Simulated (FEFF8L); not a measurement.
# EXAFS of CeMgPt at the Ce K edge

CeMgPt in the hexagonal space group P6̄2m; a = 7.550 Å and c = 4.138 Å. The EXAFS of the Ce atoms was computed with FEFF from the structure: scattering paths within 6.4 Å, amplitude factor 1. Left: the oscillations, weighted by k². Right: the size of their Fourier transform over k from 3 to 14.5 1/Å. Ticks at the foot mark the neighbours' distances.

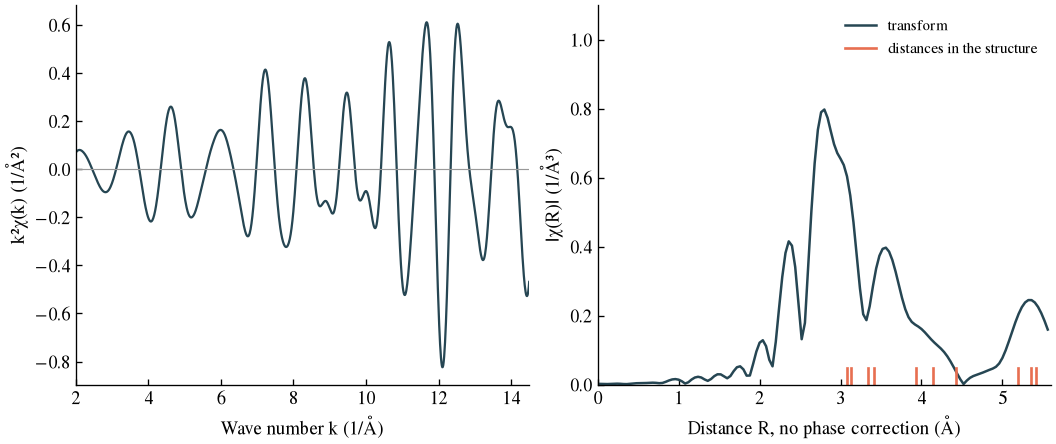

The nearest neighbours are five Pt at 3.07 to 3.13 Å, six Mg at 3.34 to 3.42 Å, four Ce at 3.94 Å and two Ce at 4.14 Å. The transform's peaks needn't stand at these distances: no phase correction is made, shells interfere, scattering over several neighbours adds peaks of its own, and a heavy neighbour alone can give two peaks. The highest peak lies at 2.79 Å. The curves are for 150 K; the thermal damping follows a Debye model with 250 K, an assumed value. One Debye temperature serves for all pairs, so stiff bonds are damped too much and soft ones too little.

The run (FEFF8L, EXAFS paths, CeMgPt, core hole full) took 16 s on 1 thread of Arm Neoverse N1, shared host.
